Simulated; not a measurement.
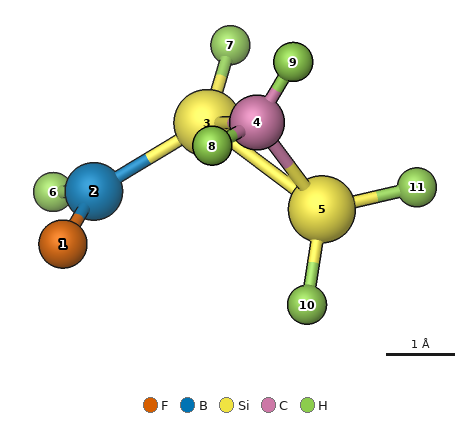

*The starting structure (ball-and-stick view, seen at a tilt; atoms are numbered from 1 in the order of the input).*

Bond lengths as drawn: B–F 1.33 Å, B–H 1.20 Å, B–Si 1.99 Å, C–H 1.09 Å, C–Si 1.88 to 1.91 Å, H–Si 1.48 Å and Si–Si 2.27 Å.

# Molecular dynamics, with input and output: CH6BFSi2 (part 1 of 2)

System: CH6BFSi2.
Method: UKS BLYP-d3bjatm/def2-SVP.

The geometry comes from this level: PBE0-D4/def2-TZVP. Figures and captions count atoms from 1; the log counts them from 0 in places.

**The input**
```yaml
crystal:
  periodic: [false, false, false]
  atoms:
    - {symbol: F, position_ang: [-1.975531, 1.661785, 0.563315]}
    - {symbol: B, position_ang: [-0.684184, 1.940893, 0.678241]}
    - {symbol: Si, position_ang: [0.639298, 0.460343, 0.499984]}
    - {symbol: C, position_ang: [-0.021105, -1.330670, 0.436074]}
    - {symbol: Si, position_ang: [0.313247, -0.832506, -1.342939]}
    - {symbol: H, position_ang: [-0.389089, 3.097281, 0.816550]}
    - {symbol: H, position_ang: [2.025459, 0.634190, 0.995938]}
    - {symbol: H, position_ang: [-1.056051, -1.460154, 0.743714]}
    - {symbol: H, position_ang: [0.627482, -2.093166, 0.861235]}
    - {symbol: H, position_ang: [-0.862007, -0.626912, -2.219063]}
    - {symbol: H, position_ang: [1.447781, -1.508185, -2.012748]}
basis:
  gaussian: {orbitals: def2-SVP}
magnetization: {spin_polarized: true, initial_magnetization: 0}
hamiltonian: {xc: {name: BLYP}, dispersion: d3bjatm}
md: {timestep: 0.5 fs, n_steps: 30, ensemble: nvt_nose_hoover, temperature: 500, initial_velocities: maxwell_boltzmann, seed: 402}
```

Run on 4 threads of Arm Neoverse V2, 23 GiB of memory available, shared host.

Command:
```bash
dft run in.yaml --threads 4 --pin off --events-out ev --progress --plain --max-ram 10444MiB
```

**Output**
```
Functional definition: BLYP
  name "BLYP"
  cite "Becke, Phys. Rev. A 38, 3098 (1988) doi:10.1103/PhysRevA.38.3098"
  cite "Lee, Yang & Parr, Phys. Rev. B 37, 785 (1988) doi:10.1103/PhysRevB.37.785"
  parameter beta = 0.0042
  parameter a = 0.04918
  parameter b = 0.132
  parameter c = 0.2533
  parameter d = 0.349
  exchange = b88_x(beta = beta)
  correlation = lyp_c(a = a, b = b, c = c, d = d)
1200 factors; their error is unknown
mean field evaluation 1: about -20263.1081 eV, gradient 4.4e1 eV
mean field evaluation 2: about -20236.1765 eV, gradient 7.4e1 eV
mean field evaluation 4: about -20272.7334 eV, gradient 5.9e0 eV
mean field evaluation 8: about -20273.0003 eV, gradient 1.8e-1 eV
mean field evaluation 16: about -20272.9124 eV, gradient 4.4e-4 eV
mean field -20272.91242401 eV, -745.0157901087 hartree, gradient 2.4e-5 eV, S^2 0.000000; 0 other end points of the search recorded, 0 dependent functions left out
the calculation of the forces begins
reference -20272.91279192 eV, -745.0158036290 hartree; 27, 27 occupied and 81, 81 virtual orbitals, 1200 factors
md step     0: t =     0.00 fs  T =   500.0 K  F+E_penalty+E_count = -20273.47536516 eV  E_kin = 0.581670 eV  conserved = -20272.89369516 eV  (31 SCF iters)
these checks for a lower state are left out or cut short: starts, cluster_reference, orbital_swaps, neighbouring_geometries, increment
1200 factors; their error is unknown
mean field -20272.89272240 eV, -745.0150660879 hartree, gradient 2.0e-5 eV, S^2 0.000000; 0 other end points of the search recorded, 0 dependent functions left out
the calculation of the forces begins
reference -20272.89309010 eV, -745.0150796008 hartree; 27, 27 occupied and 81, 81 virtual orbitals, 1200 factors
md step     1: t =     0.50 fs  T =   483.6 K  F+E_penalty+E_count = -20273.45597810 eV  E_kin = 0.562638 eV  conserved = -20272.89334045 eV  (32 SCF iters, 3 dispersion substeps)
[... from here on the SCF iterations and repeated set-up lines of each step are left out, up to the last step ...]
md step     2: t =     1.00 fs  T =   456.5 K  F+E_penalty+E_count = -20273.42392501 eV  E_kin = 0.531055 eV  conserved = -20272.89287156 eV  (32 SCF iters, 3 dispersion substeps)
md step     3: t =     1.50 fs  T =   424.6 K  F+E_penalty+E_count = -20273.38637938 eV  E_kin = 0.493948 eV  conserved = -20272.89243625 eV  (32 SCF iters, 3 dispersion substeps)
md step     4: t =     2.00 fs  T =   393.6 K  F+E_penalty+E_count = -20273.35002515 eV  E_kin = 0.457878 eV  conserved = -20272.89215808 eV  (33 SCF iters, 3 dispersion substeps)
md step     5: t =     2.50 fs  T =   367.1 K  F+E_penalty+E_count = -20273.31917334 eV  E_kin = 0.427113 eV  conserved = -20272.89208208 eV  (33 SCF iters, 3 dispersion substeps)
md step     6: t =     3.00 fs  T =   346.3 K  F+E_penalty+E_count = -20273.29504635 eV  E_kin = 0.402919 eV  conserved = -20272.89216498 eV  (33 SCF iters, 3 dispersion substeps)
md step     7: t =     3.50 fs  T =   330.2 K  F+E_penalty+E_count = -20273.27639436 eV  E_kin = 0.384141 eV  conserved = -20272.89231166 eV  (33 SCF iters, 3 dispersion substeps)
md step     8: t =     4.00 fs  T =   316.8 K  F+E_penalty+E_count = -20273.26092051 eV  E_kin = 0.368575 eV  conserved = -20272.89243035 eV  (32 SCF iters, 3 dispersion substeps)
md step     9: t =     4.50 fs  T =   304.6 K  F+E_penalty+E_count = -20273.24669245 eV  E_kin = 0.354338 eV  conserved = -20272.89247101 eV  (33 SCF iters, 3 dispersion substeps)
md step    10: t =     5.00 fs  T =   292.8 K  F+E_penalty+E_count = -20273.23294642 eV  E_kin = 0.340668 eV  conserved = -20272.89243264 eV  (33 SCF iters, 3 dispersion substeps)
md step    11: t =     5.50 fs  T =   281.9 K  F+E_penalty+E_count = -20273.22014890 eV  E_kin = 0.327998 eV  conserved = -20272.89234736 eV  (33 SCF iters, 3 dispersion substeps)
md step    12: t =     6.00 fs  T =   272.9 K  F+E_penalty+E_count = -20273.20952561 eV  E_kin = 0.317511 eV  conserved = -20272.89226030 eV  (33 SCF iters, 3 dispersion substeps)
md step    13: t =     6.50 fs  T =   266.9 K  F+E_penalty+E_count = -20273.20236834 eV  E_kin = 0.310454 eV  conserved = -20272.89221404 eV  (33 SCF iters, 3 dispersion substeps)
md step    14: t =     7.00 fs  T =   264.3 K  F+E_penalty+E_count = -20273.19937600 eV  E_kin = 0.307500 eV  conserved = -20272.89223615 eV  (33 SCF iters, 3 dispersion substeps)
md step    15: t =     7.50 fs  T =   265.0 K  F+E_penalty+E_count = -20273.20020746 eV  E_kin = 0.308298 eV  conserved = -20272.89233787 eV  (33 SCF iters, 3 dispersion substeps)
md step    16: t =     8.00 fs  T =   267.6 K  F+E_penalty+E_count = -20273.20332754 eV  E_kin = 0.311325 eV  conserved = -20272.89250636 eV  (33 SCF iters, 3 dispersion substeps)
md step    17: t =     8.50 fs  T =   270.0 K  F+E_penalty+E_count = -20273.20621048 eV  E_kin = 0.314091 eV  conserved = -20272.89270647 eV  (33 SCF iters, 3 dispersion substeps)
md step    18: t =     9.00 fs  T =   269.6 K  F+E_penalty+E_count = -20273.20589426 eV  E_kin = 0.313687 eV  conserved = -20272.89288512 eV  (33 SCF iters, 3 dispersion substeps)
md step    19: t =     9.50 fs  T =   264.4 K  F+E_penalty+E_count = -20273.19981816 eV  E_kin = 0.307612 eV  conserved = -20272.89298167 eV  (33 SCF iters, 3 dispersion substeps)
md step    20: t =    10.00 fs  T =   253.3 K  F+E_penalty+E_count = -20273.18676742 eV  E_kin = 0.294701 eV  conserved = -20272.89294329 eV  (33 SCF iters, 3 dispersion substeps)
md step    21: t =    10.50 fs  T =   237.1 K  F+E_penalty+E_count = -20273.16764672 eV  E_kin = 0.275877 eV  conserved = -20272.89275037 eV  (33 SCF iters, 3 dispersion substeps)
md step    22: t =    11.00 fs  T =   218.7 K  F+E_penalty+E_count = -20273.14573074 eV  E_kin = 0.254379 eV  conserved = -20272.89243529 eV  (33 SCF iters, 3 dispersion substeps)
md step    23: t =    11.50 fs  T =   202.2 K  F+E_penalty+E_count = -20273.12612211 eV  E_kin = 0.235223 eV  conserved = -20272.89208449 eV  (33 SCF iters, 3 dispersion substeps)
md step    24: t =    12.00 fs  T =   192.4 K  F+E_penalty+E_count = -20273.11439187 eV  E_kin = 0.223862 eV  conserved = -20272.89181753 eV  (33 SCF iters, 3 dispersion substeps)
md step    25: t =    12.50 fs  T =   192.9 K  F+E_penalty+E_count = -20273.11473656 eV  E_kin = 0.224388 eV  conserved = -20272.89174291 eV  (33 SCF iters, 3 dispersion substeps)
md step    26: t =    13.00 fs  T =   204.5 K  F+E_penalty+E_count = -20273.12832017 eV  E_kin = 0.237922 eV  conserved = -20272.89191105 eV  (32 SCF iters, 3 dispersion substeps)
md step    27: t =    13.50 fs  T =   225.1 K  F+E_penalty+E_count = -20273.15253647 eV  E_kin = 0.261905 eV  conserved = -20272.89227889 eV  (33 SCF iters, 3 dispersion substeps)
md step    28: t =    14.00 fs  T =   249.9 K  F+E_penalty+E_count = -20273.18164852 eV  E_kin = 0.290725 eV  conserved = -20272.89272697 eV  (33 SCF iters, 3 dispersion substeps)
md step    29: t =    14.50 fs  T =   272.9 K  F+E_penalty+E_count = -20273.20860223 eV  E_kin = 0.317478 eV  conserved = -20272.89310809 eV  (33 SCF iters, 3 dispersion substeps)
these checks for a lower state are left out or cut short: starts, cluster_reference, orbital_swaps, neighbouring_geometries, increment
1200 factors; their error is unknown
mean field -20272.65976350 eV, -745.0065050064 hartree, gradient 2.0e-5 eV, S^2 0.000000; 0 other end points of the search recorded, 0 dependent functions left out
the calculation of the forces begins
reference -20272.66012763 eV, -745.0065183878 hartree; 27, 27 occupied and 81, 81 virtual orbitals, 1200 factors
1200 factors; their error is unknown
mean field evaluation 256: about -20272.4791 eV, gradient 6.4e0 eV
mean field -20272.65976350 eV, -745.0065050064 hartree, gradient 2.0e-5 eV, S^2 0.000000; 1 other end points of the search recorded, 0 dependent functions left out
the calculation of the forces begins
reference -20272.66012763 eV, -745.0065183878 hartree; 27, 27 occupied and 81, 81 virtual orbitals, 1200 factors
md step    30: t =    15.00 fs  T =   288.9 K  F+E_penalty+E_count = -20273.22726207 eV  E_kin = 0.336133 eV  conserved = -20272.89331361 eV  (33 SCF iters, 3 dispersion substeps)
```

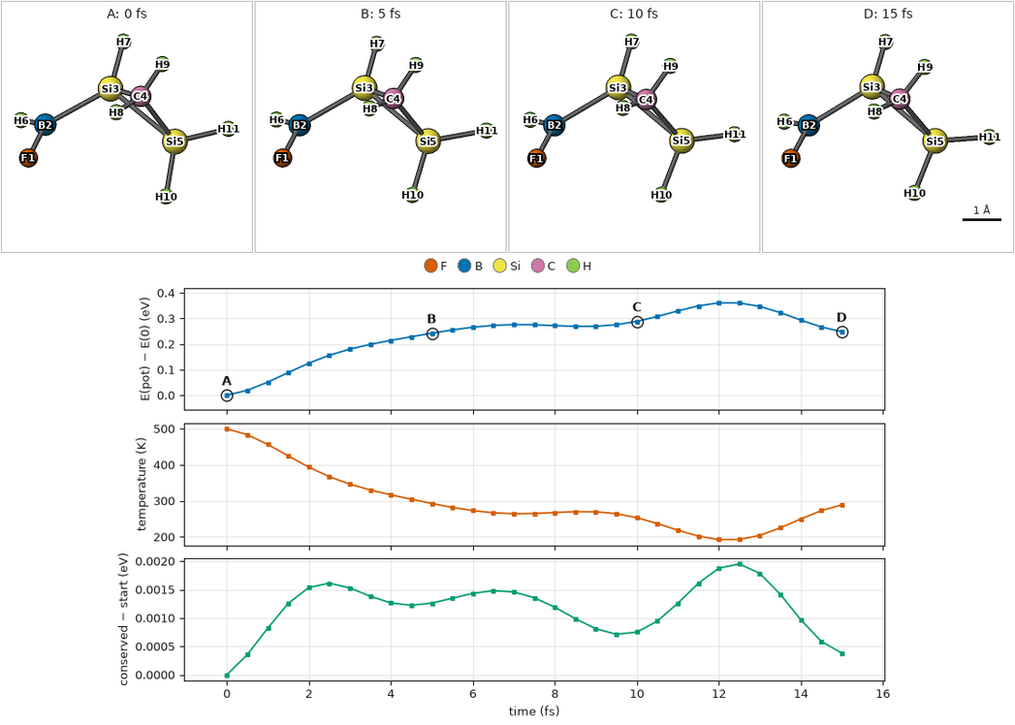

*Frames of the molecular dynamics (ball-and-stick, seen at a tilt) above the curves, on which the letters mark them.*

The trajectory kept here has 31 frames over 15 fs. The temperature starts at 500 K, ranges from 192 to 500 K and averages 242 K over the second half. The potential energy ends 0.248 eV above its first value. The conserved quantity stays within 0.002 eV. After an unweighted best fit of the last frame on the first, the root-mean-square displacement is 0.15 Å, and H10 has moved furthest (0.35 Å).

```
Total energy: -20273.22762620 eV, -745.0273735756 hartree
Atom 0 at    -1.993202     1.603680     0.549835 Å, force     0.929343     0.101318    -0.047344 eV/Å
Atom 1 at    -0.662992     1.913192     0.619522 Å, force    -0.992719    -0.533845     0.012986 eV/Å
Atom 2 at     0.702502     0.481131     0.511833 Å, force    -0.523719    -0.245700     0.072639 eV/Å
Atom 3 at    -0.143481    -1.351286     0.442231 Å, force     0.812772     0.717031    -0.165120 eV/Å
Atom 4 at     0.312391    -0.811012    -1.322358 Å, force    -1.050147     0.492680     0.195027 eV/Å
Atom 5 at    -0.395814     3.063155     0.747145 Å, force     0.113637     0.722804     0.054871 eV/Å
Atom 6 at     2.111138     0.749335     0.918746 Å, force     0.045618    -0.235780     0.271088 eV/Å
Atom 7 at    -1.164265    -1.519611     0.859447 Å, force     0.448373     0.081789    -0.234528 eV/Å
Atom 8 at     0.637163    -2.042202     0.761121 Å, force     0.056333    -0.645547     0.499436 eV/Å
Atom 9 at    -0.871155    -0.279014    -2.021423 Å, force    -0.221711    -0.014508    -0.480370 eV/Å
Atom 10 at     1.303357    -1.468803    -2.172547 Å, force     0.382219    -0.440243    -0.178685 eV/Å
Dipole moment:     0.216468    -0.185656    -0.008955 e Å
```

**Trajectory as extended XYZ (Å, eV, eV/Å), 19 of the 31 frames kept, from step=0 to step=30**
```
11
Properties=species:S:1:pos:R:3:forces:R:3 step=0 time_fs=0.0 energy=-20273.47536 temperature=500.0
F    -1.9755    1.6618    0.5633   -0.6390  -0.1436  -0.0666
B    -0.6842    1.9409    0.6782    0.3968  -0.1799  -0.0109
Si    0.6393    0.4603    0.5000    0.0691   0.6012   0.3397
C    -0.0211   -1.3307    0.4361   -0.0095  -0.0310  -0.0046
Si    0.3132   -0.8325   -1.3429    0.0358  -0.0843  -0.5173
H    -0.3891    3.0973    0.8165    0.1372   0.3845   0.0687
H     2.0255    0.6342    0.9959    0.2347   0.0068   0.0413
H    -1.0561   -1.4602    0.7437   -0.5496  -0.0721   0.1747
H     0.6275   -2.0932    0.8612    0.3317  -0.4171   0.2282
H    -0.8620   -0.6269   -2.2191   -0.1924   0.0452  -0.1406
H     1.4478   -1.5082   -2.0127    0.1853  -0.1096  -0.1125
11
Properties=species:S:1:pos:R:3:forces:R:3 step=2 time_fs=1.0 energy=-20273.42392 temperature=456.5
F    -1.9750    1.6581    0.5626   -0.7438  -0.1390  -0.0706
B    -0.6866    1.9392    0.6744    0.5176  -0.4648  -0.0497
Si    0.6444    0.4604    0.5002   -0.3924   0.6013   0.2190
C    -0.0318   -1.3285    0.4317   -0.1781   0.2963  -0.0925
Si    0.3132   -0.8309   -1.3389    0.5469  -0.3388  -0.8205
H    -0.3826    3.0821    0.8096    0.1578   0.6590   0.1007
H     2.0131    0.6532    0.9757    0.5946   0.0059   0.1995
H    -1.0497   -1.4860    0.7717   -0.7010   0.0295   0.1083
H     0.6066   -2.0774    0.8515    0.8363  -0.8701   0.4552
H    -0.8687   -0.5984   -2.1872   -0.2614   0.0488  -0.2698
H     1.4761   -1.5151   -2.0459   -0.3764   0.1719   0.2205
11
Properties=species:S:1:pos:R:3:forces:R:3 step=3 time_fs=1.5 energy=-20273.38638 temperature=424.6
F    -1.9748    1.6562    0.5622   -0.7821  -0.1338  -0.0714
B    -0.6876    1.9382    0.6724    0.5755  -0.5527  -0.0625
Si    0.6469    0.4606    0.5003   -0.5921   0.5957   0.1688
C    -0.0372   -1.3274    0.4295   -0.2749   0.3484  -0.0504
Si    0.3132   -0.8301   -1.3370    0.7300  -0.4304  -0.9617
H    -0.3787    3.0767    0.8065    0.1550   0.7418   0.1098
H     2.0089    0.6627    0.9662    0.7462   0.0064   0.2669
H    -1.0490   -1.4989    0.7861   -0.6747   0.0892   0.0467
H     0.5989   -2.0724    0.8481    0.9960  -0.9928   0.5116
H    -0.8729   -0.5840   -2.1721   -0.2741   0.0473  -0.3178
H     1.4892   -1.5181   -2.0619   -0.6047   0.2810   0.3601
11
Properties=species:S:1:pos:R:3:forces:R:3 step=5 time_fs=2.5 energy=-20273.31917 temperature=367.1
F    -1.9748    1.6523    0.5615   -0.8271  -0.1180  -0.0707
B    -0.6893    1.9359    0.6684    0.6916  -0.5857  -0.0710
Si    0.6518    0.4610    0.5006   -0.8732   0.5828   0.1051
C    -0.0481   -1.3249    0.4250   -0.3691   0.1355   0.2548
Si    0.3134   -0.8287   -1.3335    0.9350  -0.5363  -1.2188
H    -0.3700    3.0713    0.8010    0.1136   0.7656   0.1105
H     2.0061    0.6818    0.9493    0.9379  -0.0001   0.3612
H    -1.0522   -1.5239    0.8150   -0.4533   0.2250  -0.1296
H     0.5908   -2.0695    0.8451    1.0374  -0.9356   0.4577
H    -0.8833   -0.5548   -2.1444   -0.2468   0.0340  -0.3744
H     1.5107   -1.5219   -2.0911   -0.9460   0.4328   0.5753
```

Run time: the run behind this (11 atoms in its input) took 51 s of wall time on 4 threads of Arm Neoverse V2. The machine was shared, and the program was a development build.
